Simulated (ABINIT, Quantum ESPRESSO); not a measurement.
# Phonons of Mo computed with Quantum ESPRESSO and ABINIT

Mo in the cubic space group Im3̄m, with a = 3.161 Å. All runs use PBE.

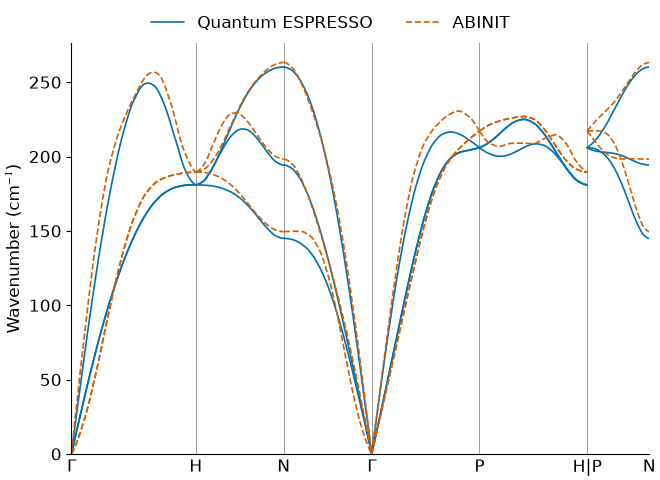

The largest difference at the labelled points that lie on all the meshes is 8.6 cm⁻¹, at H between Quantum ESPRESSO and ABINIT: 3.3 % of the highest frequency. The largest difference on the whole path is 20.3 cm⁻¹, between Γ and H, about 25 % of the way from Γ, where both curves are interpolated. Besides the program, at least the smearing, the cutoffs, the k-point meshes and the mesh or supercell behind the force constants differ between the runs. At points that aren't on all the meshes interpolation adds differences of its own.

Wall times in the study that this comes from, which may hold more runs than are used here (PBE, Mo, 1 atom), on shared hosts:

| program | run | k-mesh | cutoff | q-mesh | hardware | wall time |
| --- | --- | --- | --- | --- | --- | --- |
| Quantum ESPRESSO's ph.x | phonons by linear response | 16×16×16 | 80 Ry | 4×4×4 | 4 MPI ranks of Arm Neoverse V1 | 59 min |
| Quantum ESPRESSO's matdyn.x | phonon dispersion | 16×16×16 | 80 Ry | 4×4×4 | 1 thread of Arm Neoverse V1 | 0.46 s |

Each time is that of one step. Some steps read the files of earlier runs, which need not all be listed here.

[This study's Quantum ESPRESSO runs used version 7.5.]
